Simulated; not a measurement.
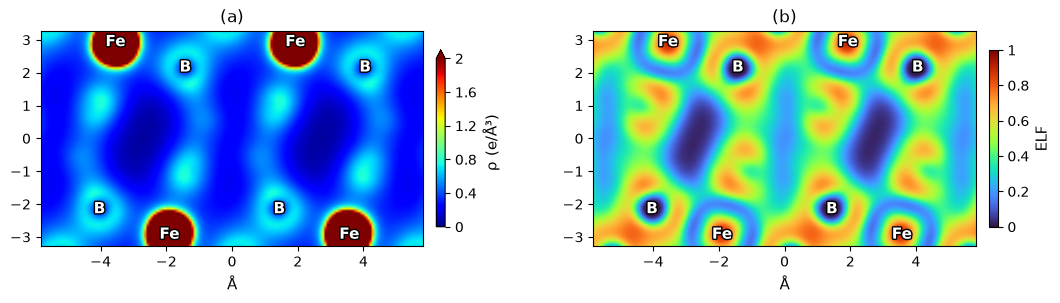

*FeB₄. (a) valence pseudo-density; (b) ELF on the (111) plane of the conventional cell.*

Space group Pnnm; computed pressure about −9 GPa in this cell; computed without spin polarisation.

The calculation used an electronic-structure code, DFT PBEsol, scalar-relativistic, plane waves, PAW.

The density is the valence pseudo-density of a PAW calculation; it isn't the true density close to the nuclei.

```xyz
10
Lattice="4.5786 0.0000 0.0000 0.0000 5.2981 0.0000 0.0000 0.0000 2.9991" Properties=species:S:1:pos:R:3 pbc="T T T"
Fe    0.0000    0.0000    0.0000
Fe    2.2893    2.6490    1.4995
B     1.1387    1.6546    0.0000
B     3.4399    3.6435    0.0000
B     3.4280    0.9945    1.4995
B     1.1506    4.3036    1.4995
B     1.5618    0.6692    1.4995
B     3.0168    4.6289    1.4995
B     3.8511    1.9799    0.0000
B     0.7275    3.3182    0.0000
```

Read the bonding off the picture.

Answer.
- The plane passes through Fe and B nuclei.
- Atoms just off the plane (B, 0.5 Å away) can leave unmarked features too.
- Fe–B (2.27 Å): ρ at the midpoint is about 0.45 e/Å³; the ELF peaks at about 0.70 in the valence shell of B, 0.8 Å from its nucleus, and is about 0.35 at the midpoint.
- Between the atoms the lowest density in this plane is 0.06 e/Å³.
- The features right at Fe lie inside the PAW spheres, where the map follows smoothed inner orbitals and isn't to be read closely.

Run time: the PBEsol single point behind this (10 atoms in its input) took 16 s (wall time) on 2 threads of Arm Neoverse V2, with a peak memory of 0.61 GiB. Command: `dft run input.yaml --threads 2 --pin off --max-ram 5120MiB --backend cpu --events-out ev --progress --plain --runs-dir out`. The host was shared with other jobs. The program was a development build.
